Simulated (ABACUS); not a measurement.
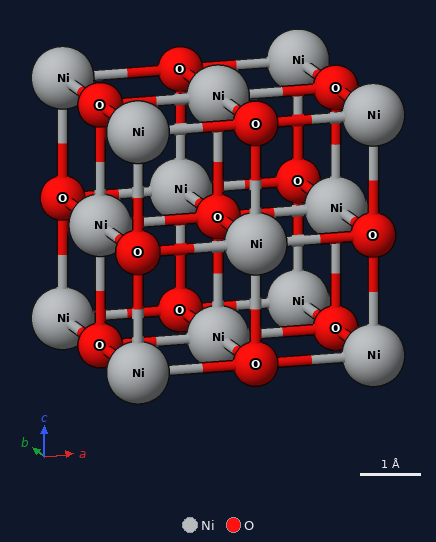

The structure as given in the input (ball-and-stick view of the cell 4 times as large as that of the calculation, set on its symmetry axes, seen slightly off an axis).

# NiO: geometry relaxation (part 1 of 3)

NiO (2 atoms in the cell), computed with Kohn-Sham DFT of a periodic cell, r2SCAN, SG15 ONCV 1.2 PBE, spin-polarised (ABACUS 3.10.1).

The structure derives from an entry of the Crystallography Open Database.

## Input
```
INPUT_PARAMETERS
suffix              NiO
calculation         cell-relax
basis_type          pw
pseudo_dir          ./
symmetry            1
dft_functional      MGGA_X_R2SCAN+MGGA_C_R2SCAN
ecutwfc             113
pseudo_rcut         10
nspin               2
nbands              17
ks_solver           dav
smearing_method     fd
smearing_sigma      0.00367493
scf_thr             1e-08
scf_nmax            100
mixing_type         broyden
mixing_beta         0.4
cal_force           1
cal_stress          1
mixing_tau          1
relax_nmax          60
force_thr_ev        0.02
relax_method        cg
out_stru            1
stress_thr          1
kpar                4
```

## File STRU
```
ATOMIC_SPECIES
Ni 58.6934 Ni_ONCV_PBE-1.2.upf
O 15.9990 O_ONCV_PBE-1.2.upf

LATTICE_CONSTANT
1.8897261246

LATTICE_VECTORS
0.0000000000 2.0859016414 2.0859016414
2.0859016414 0.0000000000 2.0859016414
2.0859016414 2.0859016414 0.0000000000

ATOMIC_POSITIONS
Cartesian

Ni
0.0
1
0.0000000000 0.0000000000 0.0000000000 1 1 1 mag 1

O
0.0
1
2.0859016414 2.0859016414 2.0859016414 1 1 1 mag 0
```

## File KPT
```
K_POINTS
0
Gamma
7 7 7 0 0 0
```

Run on 4 threads of Intel Xeon (Sapphire Rapids), 16 GiB of memory available, shared host.

Run as:
```bash
OMP_NUM_THREADS=1 mpirun -np 4 abacus > log
```

## Log
```
ABACUS v3.10.1

               Atomic-orbital Based Ab-initio Computation at UStc

 ------------------------------------------------------------------------------------

 READING GENERAL INFORMATION
                           global_out_dir = OUT.NiO/
                           global_in_card = INPUT
                               pseudo_dir = ./
                              orbital_dir =
                                    DSIZE = 4
                                    GSIZE = 1

 READING UNITCELL INFORMATION
                                    ntype = 2
                  lattice constant (Bohr) = 1.88973
              lattice constant (Angstrom) = 1

 READING ATOM TYPE 1
                               atom label = Ni
                      L=0, number of zeta = 1
                      L=1, number of zeta = 1
                      L=2, number of zeta = 1
             number of atom for this type = 1
               magnetization of element 1 = 1

 READING ATOM TYPE 2
                               atom label = O
                      L=0, number of zeta = 1
                      L=1, number of zeta = 1
                      L=2, number of zeta = 1
             number of atom for this type = 1
               magnetization of element 2 = 0

                        TOTAL ATOM NUMBER = 2
CARTESIAN COORDINATES ( UNIT =       1.889726124600 Bohr ).
    atom                   x                   y                   z     mag                  vx                  vy                  vz
tauc_Ni1            0.0000000000        0.0000000000        0.0000000000  1.0000        0.0000000000        0.0000000000        0.0000000000
tauc_O1            2.0859016414        2.0859016414        2.0859016414  0.0000        0.0000000000        0.0000000000        0.0000000000

                          Volume (Bohr^3) = 122.492
                             Volume (A^3) = 18.1514

 Lattice vectors: (Cartesian coordinate: in unit of a_0)
                   +0             +2.0859             +2.0859
              +2.0859                  +0             +2.0859
              +2.0859             +2.0859                  +0
 Reciprocal vectors: (Cartesian coordinate: in unit of 2 pi/a_0)
            -0.239704           +0.239704           +0.239704
            +0.239704           -0.239704           +0.239704
            +0.239704           +0.239704           -0.239704
 The esolver type has been set to : ksdft_pw

                PAO radial cut off (Bohr) = 10

 Read in pseudopotential file is Ni_ONCV_PBE-1.2.upf
                     pseudopotential type = NC
          exchange-correlation functional = PBE
                 nonlocal core correction = 0
                        valence electrons = 18
                                     lmax = 2
                           number of zeta = 0
                     number of projectors = 6
                           L of projector = 0
                           L of projector = 0
                           L of projector = 1
                           L of projector = 1
                           L of projector = 2
                           L of projector = 2
 XC functional updated to : MGGA_X_R2SCAN+MGGA_C_R2SCAN
          exchange-correlation functional = MGGA_X_R2SCAN+MGGA_C_R2SCAN
                PAO radial cut off (Bohr) = 10

 Read in pseudopotential file is O_ONCV_PBE-1.2.upf
                     pseudopotential type = NC
          exchange-correlation functional = PBE
                 nonlocal core correction = 0
                        valence electrons = 6
                                     lmax = 1
                           number of zeta = 0
                     number of projectors = 4
                           L of projector = 0
                           L of projector = 0
                           L of projector = 1
                           L of projector = 1
 XC functional updated to : MGGA_X_R2SCAN+MGGA_C_R2SCAN
          exchange-correlation functional = MGGA_X_R2SCAN+MGGA_C_R2SCAN
     initial pseudo atomic orbital number = 0
 The readin total magnetization is 1

 SETUP THE ELECTRONS NUMBER
            electron number of element Ni = 18
      total electron number of element Ni = 18
             electron number of element O = 6
       total electron number of element O = 6
            AUTOSET number of electrons:  = 24
                           occupied bands = 12
                                   NBANDS = 17
                                   NLOCAL = 18

%%%%%%%%%%%%%%%%%%%%%%%%%%%%%%%%%%%%%%%%%%%%%%%%%%%%%%%%%%%%%%%%%%%%%%%%%%%%%%%%%%%%%%%%%%%%%%%%%%%%%%%%%%
 Warning: the number of valence electrons in pseudopotential > 10 for Ni: [Ar] 3d8 4s2
 Pseudopotentials with additional electrons can yield (more) accurate outcomes, but may be less efficient.
 If you're confident that your chosen pseudopotential is appropriate, you can safely ignore this warning.
%%%%%%%%%%%%%%%%%%%%%%%%%%%%%%%%%%%%%%%%%%%%%%%%%%%%%%%%%%%%%%%%%%%%%%%%%%%%%%%%%%%%%%%%%%%%%%%%%%%%%%%%%%

 SETUP THE PLANE WAVE BASIS
 energy cutoff for charge/potential (unit:Ry) = 452
            fft grid for charge/potential = [ 40, 40, 40 ]
                        fft grid division = [ 1, 1, 1 ]
        big fft grid for charge/potential = [ 40, 40, 40 ]
                                     nbxx = 64000
                                     nrxx = 64000

 SETUP PLANE WAVES FOR CHARGE/POTENTIAL
                    number of plane waves = 19795
                         number of sticks = 955

 PARALLEL PW FOR CHARGE/POTENTIAL
     PROC   COLUMNS(POT)             PW
        1            955          19795
 --------------- sum -------------------
        1            955          19795
                            number of |g| = 239
                                  max |g| = 40.6804
                                  min |g| = 0

----------- Double Check Mixing Parameters Begin ------------
mixing_type: broyden
mixing_beta: 0.4
mixing_gg0: 1
mixing_gg0_min: 0.1
mixing_beta_mag: 1.6
mixing_gg0_mag: 0
mixing_ndim: 8
----------- Double Check Mixing Parameters End ------------

 LATTICE VECTORS: (CARTESIAN COORDINATE: IN UNIT OF A0)
                   +0             +2.0859             +2.0859
              +2.0859                  +0             +2.0859
              +2.0859             +2.0859                  +0
                       right hand lattice = 1
                                   NORM_A = 2.94991
                                   NORM_B = 2.94991
                                   NORM_C = 2.94991
                           ALPHA (DEGREE) = 60
                           BETA  (DEGREE) = 60
                           GAMMA (DEGREE) = 60

 The lattice vectors have been changed (STRU_SIMPLE.cif)

(for optimal symmetric configuration:)
                             BRAVAIS TYPE = 3
                     BRAVAIS LATTICE NAME = 03. Cubic F (face-centered)
                                    ibrav = 3
                                    IBRAV = 3
                                  BRAVAIS = FACE CENTERED CUBIC
                       LATTICE CONSTANT A = 4.1718
Original cell was already a primitive cell.
                        ROTATION MATRICES = 48
              PURE POINT GROUP OPERATIONS = 48
                   SPACE GROUP OPERATIONS = 48
                              POINT GROUP = O_h
               POINT GROUP IN SPACE GROUP = O_h

 SETUP K-POINTS
                                    nspin = 2
                   Input type of k points = Monkhorst-Pack(Gamma)
                                   nkstot = 343
                       right hand lattice = 1
(for reciprocal lattice: )
                             BRAVAIS TYPE = 2
                     BRAVAIS LATTICE NAME = 02. Cubic I (body-centered)
                                    ibrav = 2
                       right hand lattice = 1
(for k-lattice: )
                             BRAVAIS TYPE = 2
                     BRAVAIS LATTICE NAME = 02. Cubic I (body-centered)
                                    ibrav = 2
                       right hand lattice = 1
                        ROTATION MATRICES = 48
                               nkstot_ibz = 20
K-POINTS REDUCTION ACCORDING TO SYMMETRY
     IBZ    DIRECT_X    DIRECT_Y    DIRECT_Z  WEIGHT  ibz2bz
       1  0.00000000  0.00000000  0.00000000  0.0029       0
       2  0.14285714  0.14285714  0.14285714  0.0233       1
       3  0.28571429  0.28571429  0.28571429  0.0233       2
       4  0.42857143  0.42857143  0.42857143  0.0233       3
       5  0.14285714  0.14285714  0.00000000  0.0175       8
       6  0.28571429  0.14285714  0.28571429  0.0700       9
       7  0.42857143  0.28571429  0.42857143  0.0700      10
       8 -0.42857143  0.42857143  0.42857143  0.0700      11
       9  0.42857143  0.28571429  0.28571429  0.0700      12
      10  0.28571429  0.14285714  0.14285714  0.0350      13
      11  0.28571429  0.28571429  0.00000000  0.0175      16
      12  0.42857143  0.42857143  0.14285714  0.0700      17
      13 -0.28571429  0.42857143  0.42857143  0.0700      18
      14 -0.42857143  0.28571429  0.28571429  0.0350      19
      15  0.42857143  0.42857143  0.00000000  0.0175      24
      16 -0.14285714  0.42857143  0.42857143  0.0350      25
      17  0.42857143  0.28571429  0.14285714  0.0700      66
      18 -0.42857143  0.42857143  0.28571429  0.1399      67
      19 -0.42857143  0.42857143  0.14285714  0.0700      74
      20 -0.28571429  0.42857143  0.28571429  0.0700      75

                               nkstot now = 20
[... K-POINTS DIRECT COORDINATES: 20 rows ...]

           k-point number in this process = 5
       minimum distributed K point number = 5
[... stars of the k points ...]
                             nks(nspin=2) = 10
                          nkstot(nspin=2) = 40

[... K-POINTS CARTESIAN COORDINATES: 10 rows ...]

[... K-POINTS DIRECT COORDINATES: 10 rows ...]

 SETUP PLANE WAVES FOR WAVE FUNCTIONS
     energy cutoff for wavefunc (unit:Ry) = 113
              fft grid for wave functions = [ 40, 40, 40 ]
                    number of plane waves = 2891
                         number of sticks = 265

 PARALLEL PW FOR WAVE FUNCTIONS
     PROC   COLUMNS(POT)             PW
        1            265           2891
 --------------- sum -------------------
        1            265           2891

 SETUP NONLOCAL PSEUDOPOTENTIALS IN PLANE WAVE BASIS
 Ni non-local projectors:
 projector 1 L=0
 projector 2 L=0
 projector 3 L=1
 projector 4 L=1
 projector 5 L=2
 projector 6 L=2
 O non-local projectors:
 projector 1 L=0
 projector 2 L=0
 projector 3 L=1
 projector 4 L=1
      TOTAL NUMBER OF NONLOCAL PROJECTORS = 26

 Init Non-Local PseudoPotential table :
 Init Non-Local-Pseudopotential done.

                                     npwx = 2521

 -------------------------------------------
 STEP OF RELAXATION : 1
 -------------------------------------------
                                 init_chg = atomic

 PW ALGORITHM --------------- ION=   1  ELEC=   1--------------------------------
 Notice: Threshold on eigenvalues was too large.
 hsover_error=0.24 > DRHO=0.106867
 Origin diag ethr = 0.01
 New diag ethr = 0.000445277
          total magnetism (Bohr mag/cell) = 0.782659
       absolute magnetism (Bohr mag/cell) = 0.782857
                        nelec for spin up = 12.3913
                      nelec for spin down = 11.6087

 Density error is 0.105860241437
                          Error Threshold = 0.000445277227147
----------------------------------------------------------
     Energy           Rydberg                 eV
----------------------------------------------------------
 E_KohnSham     -340.1557038350      -4628.0557793566
 E_Harris       -338.2792647031      -4602.5255152123
 E_Fermi        1.0438122073         14.2017936614
----------------------------------------------------------

 PW ALGORITHM --------------- ION=   1  ELEC=   2--------------------------------
          total magnetism (Bohr mag/cell) = 1.27359880422
       absolute magnetism (Bohr mag/cell) = 1.27871546385
                        nelec for spin up = 12.6367994021
                      nelec for spin down = 11.3632005979

 Density error is 0.0282600207166
                          Error Threshold = 0.000441084339321
----------------------------------------------------------
     Energy           Rydberg                 eV
----------------------------------------------------------
 E_KohnSham     -340.1722163651      -4628.2804438545
 E_Harris       -338.9502555847      -4611.6548145085
 E_Fermi        1.0824319579         14.7272423249
----------------------------------------------------------

 PW ALGORITHM --------------- ION=   1  ELEC=   3--------------------------------
          total magnetism (Bohr mag/cell) = 1.96812044773
       absolute magnetism (Bohr mag/cell) = 1.97403187771
                        nelec for spin up = 12.9840602239
                      nelec for spin down = 11.0159397761

 Density error is 0.0362879370261
                          Error Threshold = 0.000117750086319
----------------------------------------------------------
     Energy           Rydberg                 eV
----------------------------------------------------------
 E_KohnSham     -340.2318368839      -4629.0916226271
 E_Harris       -340.9722989243      -4639.1661255294
 E_Fermi        1.1185129639         15.2181495953
----------------------------------------------------------

 PW ALGORITHM --------------- ION=   1  ELEC=   4--------------------------------
          total magnetism (Bohr mag/cell) = 1.99999874925
       absolute magnetism (Bohr mag/cell) = 2.02252330202
                        nelec for spin up = 12.9999993746
                      nelec for spin down = 11.0000006254

 Density error is 0.0111736433711
                          Error Threshold = 0.000117750086319
----------------------------------------------------------
     Energy           Rydberg                 eV
----------------------------------------------------------
 E_KohnSham     -340.2470246229      -4629.2982624184
 E_Harris       -340.8214656001      -4637.1139328719
 E_Fermi        1.1411527228         15.5261793187
----------------------------------------------------------

 PW ALGORITHM --------------- ION=   1  ELEC=   5--------------------------------
          total magnetism (Bohr mag/cell) = 1.99965937396
       absolute magnetism (Bohr mag/cell) = 2.01542012154
                        nelec for spin up = 12.999829687
                      nelec for spin down = 11.000170313

 Density error is 0.00158886466653
                          Error Threshold = 4.65568473798e-05
----------------------------------------------------------
     Energy           Rydberg                 eV
----------------------------------------------------------
 E_KohnSham     -340.2520773726      -4629.3670086038
 E_Harris       -340.3375559006      -4630.5300036415
 E_Fermi        1.1284068041         15.3527621976
----------------------------------------------------------

 PW ALGORITHM --------------- ION=   1  ELEC=   6--------------------------------
          total magnetism (Bohr mag/cell) = 1.99998857286
       absolute magnetism (Bohr mag/cell) = 2.02808959932
                        nelec for spin up = 12.9999942864
                      nelec for spin down = 11.0000057136

 Density error is 0.000465253160055
                          Error Threshold = 6.62026944386e-06
----------------------------------------------------------
     Energy           Rydberg                 eV
----------------------------------------------------------
 E_KohnSham     -340.2529739788      -4629.3792075580
 E_Harris       -340.1922764906      -4628.5533758631
 E_Fermi        1.1314405618         15.3940385883
----------------------------------------------------------

 PW ALGORITHM --------------- ION=   1  ELEC=   7--------------------------------
          total magnetism (Bohr mag/cell) = 1.99998494323
       absolute magnetism (Bohr mag/cell) = 2.03026686472
                        nelec for spin up = 12.9999924716
                      nelec for spin down = 11.0000075284

 Density error is 0.000112751911993
                          Error Threshold = 1.93855483356e-06
----------------------------------------------------------
     Energy           Rydberg                 eV
----------------------------------------------------------
 E_KohnSham     -340.2531960654      -4629.3822292010
 E_Harris       -340.1992329837      -4628.6480238082
 E_Fermi        1.1307816305         15.3850733685
----------------------------------------------------------
```
